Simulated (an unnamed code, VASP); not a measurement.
# WS2 (Tungstenite) in two plane-wave programs

Wanted: the spread between two codes on one cell, functional and k mesh. The cell comes out of the VASP series on this material, whose earlier steps may have relaxed, scaled or displaced it; both programs get it as it stands.

Method: plane waves, with VASP 6.6.1 beside it; relaxation of cell and atoms at PBEsol, in the unnamed code.

### 1. Set-up

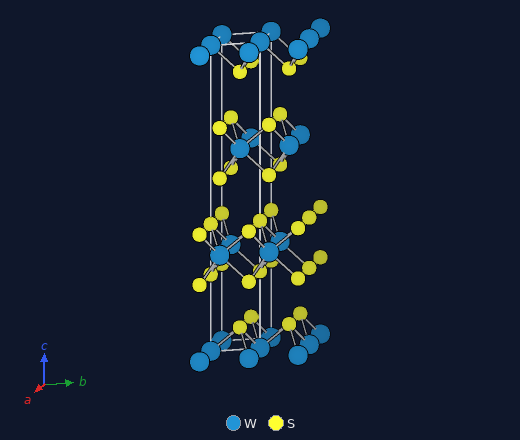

The starting structure, seen slightly off an axis (tungsten blue, sulfur yellow). 2×2×1 cells are drawn. This picture shows the conventional cell, with its axes. Bonds to atoms that aren't drawn are left out. Some periodic images of atoms are drawn too.

### 2. The unnamed code: relaxation of cell and atoms, PBEsol

The unnamed code runs on its default PAW (the set named soft_2) files.

The relaxed volume is the usual yardstick between codes: its relative difference is about their pressure difference at one cell divided by the bulk modulus.

File input.yaml:

```yaml
crystal:
  lattice:
    - [1.5718016135, 0.9074800847, 6.3492709592]
    - [-1.5718016135, 0.9074800847, 6.3492709592]
    - [0.0, -1.8149601693, 6.3492709592]
  atoms:
    - { symbol: W, position: [0.9993293922, 0.9993293922, 0.9993293922] }
    - { symbol: S, position: [0.583713204, 0.583713204, 0.583713204] }
    - { symbol: S, position: [0.7482574038, 0.7482574038, 0.7482574038] }
hamiltonian:
  xc: pbesol
  pseudopotentials: { kind: paw }
kpoints:
  mp_grid: { grid: [10, 10, 10] }
scf:
  occupations: { method: gaussian, width: 0.03 }
relax:
  f_tol: 0.01
  max_steps: 60
  cell: { stress_tol: 0.05 }
output:
  forces: true
  stress: true
```

On the command line:

```console
> dft run input.yaml --threads 4 --pin off --max-ram 9216MiB --backend cpu --events-out ev --progress --plain --runs-dir out
```

Numbers of over 12 decimals in the logs are rounded to 6 here.

The log of the run:

```text
basis.fft_grid_basis auto: the FFT boxes are laid along the combinations [[1, 0, -1], [0, 1, -1], [0, 0, 1]] of the cell's own vectors, 3.144, 3.144 and 6.604 Å long. The dense box has 24×24×45 points. Along the cell's own vectors, as sized, it would have 45×45×45, 3.52 times as many. Of the 6 symmetry operations that the crystal satisfies within crystal.symmetry.tolerance (time reversal apart; of a slab, those that  [...]
Engine: dft, aarch64-unknown-linux-gnu
Pseudopotentials: kind: paw
Pseudopotential: W, paw, valence charge 14, recommended cutoff 420 eV (normal), W.paw
Pseudopotential: S, paw, valence charge 6, recommended cutoff 420 eV (normal), S.paw
Functional definition: PBEsol
  exchange = pbesol_x
  correlation = pbesol_c
Crystal: 3 atoms, lattice volume = 54.339 Å³
Basis set: ecut = 420 eV, 1035 PW (Γ), FFT grids on a1−a3, a2−a3, a3, exchange–correlation on 48×48×90 points (8 copies of the dense FFT grid, shifted against one another)
Bands: 17, of which v1, the nominal top of the filled ones, is band 13 counted from 1 (12 counted from 0)
Symmetry: 6 space group operations
Space group: R3m (ITA 160), of the structure as read, at distance tolerance 3.8e-5 Å
k-points: 116 of 1000 (time reversal used)
Non-local potential: W, projectors of the file, l = 0: 3, l = 1: 2, l = 2: 2, l = 3: 1
Non-local potential: S, projectors of the file, l = 0: 2, l = 1: 2, l = 2: 2
PAW form: soft (Blöchl's): semilocal exchange-correlation on the pseudo side does not see the compensation charge
PAW frozen core: W, regenerated for the run's functional, and the local potential with it (the file was generated under x = pbe(κ = 0.804, μ = 0.219515), c = pbe(β = 0.066725))
PAW frozen core: S, regenerated for the run's functional, and the local potential with it (the file was generated under x = pbe(κ = 0.804, μ = 0.219515), c = pbe(β = 0.066725))
PAW one-centre angular grid: W, 590 points (default); XC on 64 Gauss nodes
PAW one-centre angular grid: S, 110 points (default); XC on 64 Gauss nodes
Initial density: superposition of atomic densities (neutral atoms: chi_scale 0, normalization atom), corrected by the library's trained network
Initial wavefunctions: pseudopotential atomic-orbital guess
Functional: x = pbesol(κ = 0.804, μ = 0.123457), c = pbesol(β = 0.046)
SCF iter   1: F=—  HF=-12029.085043 eV  |F-HF|=—  |Δ(HF+E_count)|=         —  Δρ=8.78e-3  dr2=7.74e-2  ethr=1.77e-3  ⟨swp⟩=6.0  Hψ=11756  notcnv=0
preconditioner: auto → none  [insulator: Δε(μ)=1.181 eV  Ē_g=8.820 eV  σ=0.030 eV  W_gap=1.00  n_scr=16 (ndim 8)  ℏωp=21.4 eV  f_vac=0.026  D(μ)=0.00/eV (n_scr^D=0)  ε∞_Penn≈6.9]
SCF iter   2: F=—  HF=-12029.112639 eV  |F-HF|=—  |Δ(HF+E_count)|=   2.76e-2  Δρ=1.10e-2  dr2=2.35e-1  ethr=2.98e-4  ⟨swp⟩=3.4  Hψ=4688  notcnv=0  recentre
SCF iter   3: F=—  HF=-12029.074920 eV  |F-HF|=—  |Δ(HF+E_count)|=   3.77e-2  Δρ=3.47e-3  dr2=5.17e-3  ethr=2.98e-4  ⟨swp⟩=3.0  Hψ=3501  notcnv=0
SCF iter   4: F=—  HF=-12029.076072 eV  |F-HF|=—  |Δ(HF+E_count)|=   1.15e-3  Δρ=9.68e-4  dr2=1.85e-4  ethr=1.99e-5  ⟨swp⟩=2.2  Hψ=3430  notcnv=0
SCF iter   5: F=—  HF=-12029.076292 eV  |F-HF|=—  |Δ(HF+E_count)|=   2.20e-4  Δρ=2.66e-4  dr2=4.45e-5  ethr=7.11e-7  ⟨swp⟩=2.0  Hψ=2836  notcnv=0
SCF iter   6: F=—  HF=-12029.076318 eV  |F-HF|=—  |Δ(HF+E_count)|=   2.58e-5  Δρ=1.32e-4  dr2=1.88e-5  ethr=1.71e-7  ⟨swp⟩=2.0  Hψ=2893  notcnv=0
SCF iter   7: F=—  HF=-12029.076317 eV  |F-HF|=—  |Δ(HF+E_count)|=   5.06e-7  Δρ=5.95e-5  dr2=3.64e-6  ethr=7.24e-8  ⟨swp⟩=1.0  Hψ=1975  notcnv=0
SCF iter   8: F=-12029.076317 eV  HF=-12029.076317 eV  |F-HF|=3.00e-8  |Δ(HF+E_count)|=   1.51e-7  Δρ=1.27e-5  dr2=9.55e-8  ethr=3.85e-10  ⟨swp⟩=4.3  Hψ=9083  notcnv=0
SCF 1 converged in 8 iterations: F = -12029.076317 eV  dr2 = 9.55e-8
  greatest PAW one-centre occupation: 1.000 electrons in one spin orbital (limit 2), on the W atom at site 0 (counted from 0), in its partial waves of l = 0
relax step   1: F+E_penalty+E_count = -12029.07631726 eV  Δ(F+E_penalty+E_count) = +0.000e0 eV  max|allowed force component| = 1.826e-2 eV/Å  Δτ_max = 0.0000 Å  P = +0.375 GPa  Ω = 54.339 Å³  (8 SCF iters, dr2 threshold 1.00e-7 eV, accepted)
[...]
relax step   2: F+E_penalty+E_count = -12029.07613871 eV  Δ(F+E_penalty+E_count) = +1.785e-4 eV  max|allowed force component| = 2.317e-2 eV/Å  Δτ_max = 0.0063 Å  P = -0.213 GPa  Ω = 54.758 Å³  energy of the carried Pulay correction = -6.611e-5 eV  (5 SCF iters, dr2 threshold 3.00e-7 eV, rejected (line search))
[...]
relax step   3: F+E_penalty+E_count = -12029.07648902 eV  Δ(F+E_penalty+E_count) = -1.718e-4 eV  max|allowed force component| = 5.673e-3 eV/Å  Δτ_max = 0.0030 Å  P = +0.046 GPa  Ω = 54.552 Å³  energy of the carried Pulay correction = -3.373e-5 eV  (9 SCF iters, accepted)
[...]
relax step   4: F+E_penalty+E_count = -12029.07649289 eV  Δ(F+E_penalty+E_count) = -3.873e-6 eV  max|allowed force component| = 1.348e-3 eV/Å  Δτ_max = 0.0014 Å  P = +0.004 GPa  Ω = 54.611 Å³  energy of the carried Pulay correction = -4.302e-5 eV  (5 SCF iters, dr2 threshold 2.22e-8 eV, accepted)
[...]
relax step   5: F+E_penalty+E_count = -12029.07653867 eV  Δ(F+E_penalty+E_count) = -4.578e-5 eV  max|allowed force component| = 1.329e-3 eV/Å  Δτ_max = 0.0000 Å  P = +0.005 GPa  Ω = 54.611 Å³  stress off target by 3.88e-2 GPa  SCF on the basis re-selected at this cell (its energy is not comparable with the rows above)  (6 SCF iters)
basis re-selected at this cell: Δ(F+E_penalty+E_count) = -4.578e-5 eV, ΔP = +0.000 GPa vs the last step (what re-selecting the basis moved, of the pressure what is left beyond the Pulay correction that the steps carried, after the strain that the cell walked since its last selection, with what the two solves' SCF thresholds leave and, on support functions, any second-order correction that the steps lacked; it is no m [...]
SCF converged after 6 iterations
Free energy (F): -12029.076539 eV
Harris-Foulkes:  -12029.076539 eV  (|F-HF|=2.91e-11)
Internal energy: -12029.076539 eV  (E = F + TS)
E sigma→0 (E₀):  -12029.076539 eV
Fermi energy:    11.675302 eV
--- Per-component energies (eV) ---
  E_band       = -200.181176
  E_kinetic    = 666.968543
  E_local      = -1900.247974  (includes V_loc(G=0)·N_el)
  E_nonlocal   = 60.338229
  E_hartree    = 762.627932
  E_xc         = -458.767465
  E_vxc        = -415.073242  (∫ρ·V_xc dr)
  E_paw        = -9604.531061  (= ΣΔE_a)
  E_vpaw       = -137.422591  (= ΣTr[D̂ρ^β])
  E_aug_tail   = -0.000066  (compensation charges beyond the density's cutoff)
  E_ewald      = -1555.810367
  E_core_change = 0.345691  (= ΣΔE_core)
  E_smearing   = -0.000000  (= −TS)
  E_closure    = -0.000000  (closes the sum)
  Σ components = -12029.076539   (vs F -12029.076539, Δ=0.00e0)
--- Forces (eV/Å), atoms counted from 1 ---
  atom   1  W      0.00000000    -0.00000000    -0.00017859
  atom   2  S      0.00000000    -0.00000000    -0.00115046
  atom   3  S      0.00000000     0.00000000     0.00132901
  max |Σ_I F_I| component: 4.62e-8 eV/Å
--- Stress (GPa, compression-positive) ---
       -0.012533       0.000000       0.000000
        0.000000      -0.012533       0.000000
        0.000000       0.000000       0.038768
  P = ⅓ Tr σ = 0.0046 GPa (0.046 kbar)
--- Relaxed structure (4 steps of the walk, 3 accepted, 1 SCFs on fresh bases) ---
  F+E_penalty+E_count = -12029.07653867 eV   max|allowed force component| = 1.329e-3 eV/Å   (the final SCF, on the basis selected at the relaxed cell)
  cell:  # Å, volume = 54.6114 Å³
    - [1.573825, 0.908648, 6.364728]
    - [-1.573825, 0.908648, 6.364728]
    - [7.449193991051228e-19, -1.817296, 6.364728]
  atoms:
    - { symbol: W, position: [0.999329, 0.999329, 0.999329] }
    - { symbol: S, position: [0.583942, 0.583942, 0.583942] }
    - { symbol: S, position: [0.748029, 0.748029, 0.748029] }
```

Wall time 15 s (4 threads of Arm Neoverse V1, shared host); peak memory 0.44 GiB; 55 s of CPU time.

### 3. VASP: relaxation of cell and atoms, PBEsol

The same cell, functional, mesh and smearing now go to VASP, with its own data sets and cutoff.

Lines of VASP's logs that name or quote its potential files are left out.

File INCAR:

```
SYSTEM = WS2
PREC = Accurate
ENCUT = 520
EDIFF = 1E-07
NELM = 100
ISMEAR = 0
SIGMA = 0.03
LREAL = .FALSE.
ALGO = Normal
GGA = PS
NBANDS = 15
LASPH = .TRUE.
LORBIT = 11
LWAVE = .FALSE.
LCHARG = .FALSE.
KPAR = 4
IBRION = 2
NSW = 50
ISIF = 3
EDIFFG = -0.005
```

File POSCAR:

```
WS2
1.0
    1.5718016135      0.9074800847      6.3492709592
   -1.5718016135      0.9074800847      6.3492709592
    0.0000000000     -1.8149601693      6.3492709592
W S
1 2
Direct
    0.9993293922      0.9993293922      0.9993293922
    0.5837132040      0.5837132040      0.5837132040
    0.7482574038      0.7482574038      0.7482574038
```

File KPOINTS:

```
Automatic mesh
0
Gamma
10 10 10
0 0 0
```

PAW data sets: W and S (PBE family, release 64).

On the command line:

```console
> mpirun -np 4 vasp_std
```

The log of the run:

```text
[banner, memory and clock lines left out]
running    4 mpi-ranks, on    1 nodes
 distrk:  each k-point on    1 cores,    4 groups
 distr:  one band on    1 cores,    1 groups

 POSCAR found type information on POSCAR W S
 POSCAR found :  2 types and       3 ions
|                                                                             |
|               ----> ADVICE to this user running VASP <----                  |
|                                                                             |
|     You enforced a specific xc type in the INCAR file but a different       |
|     [... a line on the potential file left out ...]
|     I HOPE YOU KNOW WHAT YOU ARE DOING!                                     |
|                                                                             |

 LDA part: xc-table for (Slater+PW92), standard interpolation
 POSCAR, INCAR and KPOINTS ok, starting setup
 FFT: planning ... GRIDC
 FFT: planning ... GRID_SOFT
 FFT: planning ... GRID
 WAVECAR not read
 entering main loop
       N       E                     dE             d eps       ncg     rms          rms(c)
DAV:   1     0.802353718778E+02    0.80235E+02   -0.79651E+03  3488   0.104E+03
DAV:   2    -0.208392661657E+02   -0.10107E+03   -0.94597E+02  4502   0.231E+02
DAV:   3    -0.265827937805E+02   -0.57435E+01   -0.56909E+01  4740   0.539E+01
DAV:   4    -0.266567094985E+02   -0.73916E-01   -0.73884E-01  4432   0.699E+00
DAV:   5    -0.266582016696E+02   -0.14922E-02   -0.14921E-02  4881   0.962E-01    0.293E+01
DAV:   6    -0.255441953278E+02    0.11140E+01   -0.27546E+00  5260   0.123E+01    0.128E+01
DAV:   7    -0.253877314204E+02    0.15646E+00   -0.84887E-01  3851   0.747E+00    0.665E+00
DAV:   8    -0.253339153341E+02    0.53816E-01   -0.13953E-01  4461   0.311E+00    0.104E+00
DAV:   9    -0.253323853778E+02    0.15300E-02   -0.15452E-02  4642   0.916E-01    0.542E-01
DAV:  10    -0.253316598747E+02    0.72550E-03   -0.69693E-03  4360   0.543E-01    0.186E-01
DAV:  11    -0.253315620616E+02    0.97813E-04   -0.80928E-04  4558   0.199E-01    0.623E-02
DAV:  12    -0.253315723969E+02   -0.10335E-04   -0.23878E-05  4670   0.411E-02    0.439E-02
DAV:  13    -0.253315840198E+02   -0.11623E-04   -0.18227E-05  4670   0.277E-02    0.141E-02
DAV:  14    -0.253315846138E+02   -0.59392E-06   -0.17031E-06  4824   0.907E-03    0.383E-03
DAV:  15    -0.253315846914E+02   -0.77608E-07   -0.31026E-07  4726   0.365E-03
   1 F= -.25331585E+02 E0= -.25331585E+02  d E =-.253316E+02
 curvature:   0.00 expect dE= 0.000E+00 dE for cont linesearch  0.000E+00
 trial: gam= 0.00000 g(F)=  0.484E-07 g(S)=  0.171E-06 ort = 0.000E+00 (trialstep = 0.100E+01)
 search vector abs. value=  0.220E-06
 reached required accuracy - stopping structural energy minimisation
```

Parts of OUTCAR (step 3):

```text
ion  position               nearest neighbor table
   1  0.999  0.999  0.999-   3 2.40   3 2.40   3 2.40   2 2.40   2 2.40   2 2.40
   2  0.584  0.584  0.584-   1 2.40   1 2.40   1 2.40
   3  0.748  0.748  0.748-   1 2.40   1 2.40   1 2.40

  LATTYP: Found a trigonal (rhomboedric) cell.
 ALAT       =     6.6035840367
 COS(alpha) =     0.8866905744

 Subroutine GETGRP returns: Found  6 space group operations
 (whereof  6 operations were pure point group operations)

The static configuration has the point symmetry C_3v.

 Found    116 irreducible k-points:

   k-points           NKPTS =    116   k-points in BZ     NKDIM =    116   number of bands    NBANDS=     15

   dimension x,y,z NGX =    50 NGY =   50 NGZ =   50
   dimension x,y,z NGXF=   100 NGYF=  100 NGZF=  100

   ENCUT  =  520.0 eV  38.22 Ry    6.18 a.u.  12.28 12.28 12.28*2*pi/ulx,y,z

   NELECT =      18.0000    total number of electrons

 k-points in reciprocal lattice and weights: Automatic mesh
   0.00000000  0.00000000  0.00000000       0.001
   0.10000000  0.00000000  0.00000000       0.006
   0.20000000  0.00000000  0.00000000       0.006
   0.30000000  0.00000000  0.00000000       0.006
   0.40000000 -0.00000000  0.00000000       0.006
   0.50000000  0.00000000  0.00000000       0.003
   0.10000000  0.10000000  0.00000000       0.006
   0.20000000  0.10000000  0.00000000       0.012
   0.30000000  0.10000000  0.00000000       0.012
[...]
-0.40000000  0.50000000  0.40000000       0.006
   0.50000000  0.50000000  0.50000000       0.001

 average (electrostatic) potential at core
       1 -39.8660       2 -86.0339       3 -86.0311

 E-fermi :   6.1096

 k-point     1 :       0.0000    0.0000    0.0000
  band No.  band energies     occupation
    ...
      5       2.5530      2.00000
      6       3.8287      2.00000
      7       3.8287      2.00000
      8       4.2820      2.00000
      9       4.7747      2.00000
     10       8.3636      0.00000
     11       8.3636      0.00000
     12       8.6185      0.00000
     13       8.6185      0.00000
     14      10.8653      0.00000
    ...

 k-point     2 :       0.1000    0.0000    0.0000
  band No.  band energies     occupation
    ...
      5       2.7257      2.00000
      6       3.1247      2.00000
      7       3.5603      2.00000
      8       4.5321      2.00000
      9       4.8381      2.00000
     10       8.0849      0.00000
     11       8.3116      0.00000
     12       8.4660      0.00000
     13       8.6720      0.00000
     14      11.6193      0.00000
    ...

 k-point     3 :       0.2000    0.0000    0.0000
  band No.  band energies     occupation
    ...
      5       2.1309      2.00000
      6       2.9902      2.00000
      7       3.1854      2.00000
      8       4.3202      2.00000
      9       4.6525      2.00000
     10       7.4355      0.00000
     11       8.1939      0.00000
     12       8.6354      0.00000
     13       9.2740      0.00000
     14      12.6727      0.00000
    ...

  Total       -0.0007223     -0.0007223      0.0030992     -0.0000000      0.0000000      0.0000000
  in kB       -0.0212965     -0.0212965      0.0913788     -0.0000000      0.0000000      0.0000000
  external PRESSURE =       0.0162619 kB  Pullay stress =       0.0000000 kB

  energy-cutoff  :      520.00
  volume of cell :       54.34
      direct lattice vectors                 reciprocal lattice vectors
     1.571801613  0.907480085  6.349270959     0.318106303  0.183658760  0.052499466
    -1.571801613  0.907480085  6.349270959    -0.318106303  0.183658760  0.052499466
     0.000000000 -1.814960169  6.349270959     0.000000000 -0.367317519  0.052499466

 POSITION                                       TOTAL-FORCE (eV/Angst)
 -----------------------------------------------------------------------------------
      0.00000      0.00000     19.03504         0.000000     -0.000000     -0.000319
      0.00000      0.00000     11.11846         0.000000      0.000000      0.000812
      0.00000      0.00000     14.25267         0.000000     -0.000000     -0.000493
 -----------------------------------------------------------------------------------
    total drift:                               -0.000000     -0.000000      0.000094

  FREE ENERGIE OF THE ION-ELECTRON SYSTEM (eV)
  ---------------------------------------------------
  free  energy   TOTEN  =       -25.3315846914 eV

  energy  without entropy=      -25.3315846914  energy(sigma->0) =      -25.33158469

 reached required accuracy - stopping structural energy minimisation

 total charge
# of ion       s       p       d       tot
------------------------------------------
    1        0.570   0.730   4.321   5.621
    2        1.354   2.346   0.000   3.700
    3        1.354   2.347   0.000   3.700
--------------------------------------------------
tot          3.277   5.424   4.321  13.021

[... 3 further parts left out ...]
```

CONTCAR:

```
WS2
   1.00000000000000
     1.5718016134999999    0.9074800847000000    6.3492709592000001
    -1.5718016134999999    0.9074800847000000    6.3492709592000001
     0.0000000000000000   -1.8149601692999999    6.3492709592000001
  W               S
     1     2
Direct
     0.9993293922000035    0.9993293922000035    0.9993293922000035
     0.5837132039999986    0.5837132039999986    0.5837132039999986
     0.7482574037999967    0.7482574037999967    0.7482574037999967
```

### 4. Comparison

Known differences besides the PAW data sets themselves: both relaxations stop at a tolerance, which leaves soft axes loose, and VASP keeps its plane-wave basis; the data sets hold 26 valence electrons in the unnamed code (default PAW (the set named soft_2) files) and 18 in VASP; the cutoff is 420 eV in the unnamed code and 520 eV in VASP; the unnamed code makes its cores anew for this functional, VASP keeps those of its PBE data sets; the unnamed code adds a Pulay correction to the stress that steers its cell, VASP none. Total energies have different zeros and are not compared.

The two programs side by side:

```
                                         quantity  unnamed  VASP  difference
                                      volume (Å³)   54.61  54.34     +0.50 %
edge a after relaxation, in the typed setting (Å)   6.619  6.604     +0.23 %
```

The walks stopped with 0.00 GPa left in the unnamed code and 0.00 GPa in VASP; each walk ends within a tolerance, so the volume difference is uncertain by about these residues over the bulk modulus, most in soft cells.

### 5. Summary of results

```
difference in volume (relaxation of cell and atoms, PBEsol) : 0.50 %
```

In words: The difference in volume is 0.50 % (relaxation of cell and atoms, PBEsol), within the 1.2 % picked in this series as the mark of a large difference, as far as the stopping tolerances let one tell. Differences of this kind measure data sets and numerical settings, not the functional's error against experiment.

[Lines on the potential files, build, host, timing and source positions are cut from VASP's logs without a mark.]

[Logs are printed without paths, hosts, clocks, repeated set-up lines and the standing remarks that a program may print on its own settings, such as how far it seeks lower states.]

[Hosts, paths, dates, database ids (printed as entryN), source tags and the programs' standing remarks are cut or masked in the printed files.]
